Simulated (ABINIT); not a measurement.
KF (Pm-3m), treated twice.

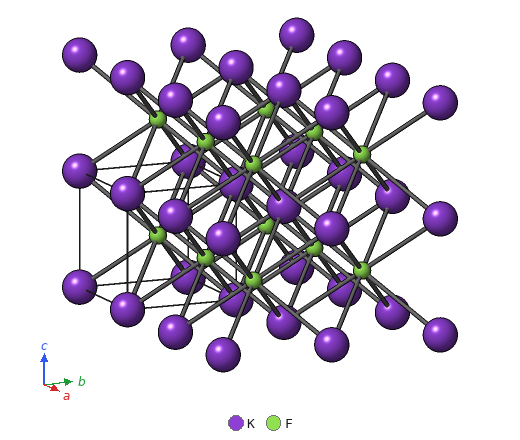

The structure (potassium purple, fluorine green). 3×2×2 cells are drawn. Some periodic images of atoms are drawn too.

It takes space group Pm-3m (No. 221, cubic). Conventional cell: a = 3.259 Å, b = 3.259 Å, c = 3.259 Å, α = 90.00°, β = 90.00°, γ = 90.00°. K has 8 F at 2.82 Å nearest. Nearest to F lie 8 K at 2.82 Å. Farther neighbours and most contacts between anions are not listed.

```
K F
1.0
     3.25895    0.00000    0.00000
     0.00000    3.25895    0.00000
     0.00000    0.00000    3.25895
K F
1 1
Direct
  0.00000 0.00000 0.00000
  0.50000 0.50000 0.50000
```

The cell and positions are those that the Materials Project relaxed with its own functionals (PBE, PBE+U or r2SCAN), kept fixed. This is not the form that KF usually takes at ambient conditions.

The first (ABINIT, G0W0 on LDA, norm-conserving files, 4×4×4 mesh, 27 bands, screening to 87.1 eV, Godby-Needs plasmon pole) moved the gap on the mesh from 5.94 eV to 10.09 eV.

Question: What gap does the second give (ABINIT, QSGW on LDA, norm-conserving files, 4×4×4 mesh, 27 bands, screening to 87.1 eV, Godby-Needs plasmon pole, carried to self-consistency)?

11.80 eV, that is +1.71 eV from the first. Updating levels and orbitals weakens the screening, and without vertex terms the gap overshoots.

The 4×4×4 mesh is coarse for this cell, which bears on the long-range parts of exchange and screening.

In the updated screening the q = 0 part is built from Kohn-Sham bands under a rigid shift, the other q from the quasiparticle levels.

Wall times in the study that this comes from, which may hold more runs than are used here (ABINIT, LDA, KF, 2 atoms, cutoff 36 Ha), all on 4 MPI ranks of Arm Neoverse V1, shared host:

| run | k-mesh | bands | screening cutoff | frequencies | runs | wall time |
| --- | --- | --- | --- | --- | --- | --- |
| SCF | 6×6×6 | – | – | – | 1 | 7 s |
| states at fixed density | 4×4×4 | 31 | – | – | 1 | 5.7 s |
| screening | 4×4×4 | 27 | 3.2 Ha | plasmon pole | 1 | 5.5 s |
| G0W0 self-energy | 4×4×4 | 27 | 3.2 Ha | plasmon pole | 1 | 3.2 s |
| QSGW self-energy, one cycle | 4×4×4 | 27 | 3.2 Ha | plasmon pole | 8 | 33 to 37 s each |
| screening, one cycle | 4×4×4 | 27 | 3.2 Ha | plasmon pole | 14 | 2.7 to 5.1 s each |

Each time is that of one step. Some steps read the files of earlier runs, which need not all be listed here.

[Paths, hosts, dates, memory and timing lines, banners, echoed tables and standing remarks are left out of the program output.]

[Logs are printed without paths, hosts, clocks, repeated set-up lines and the standing remarks that a program may print on its own settings, such as how far it seeks lower states.]

[Runs of the session that timed out or met a known fault of the program may be left out.]

[Hosts, paths, dates, database ids (printed as entryN), source tags and the programs' standing remarks are cut or masked in the printed files.]

[G0W0 gaps are taken among the corrected bands and points alone; a level outside them can change the order at an edge.]

[Where the unnamed code stands beside ABINIT at settings called matched, ABINIT's density can come from a denser mesh and the files from another edition; pairs whose starting gaps differed by over 0.03 eV were left out, so agreement reads better than it is.]
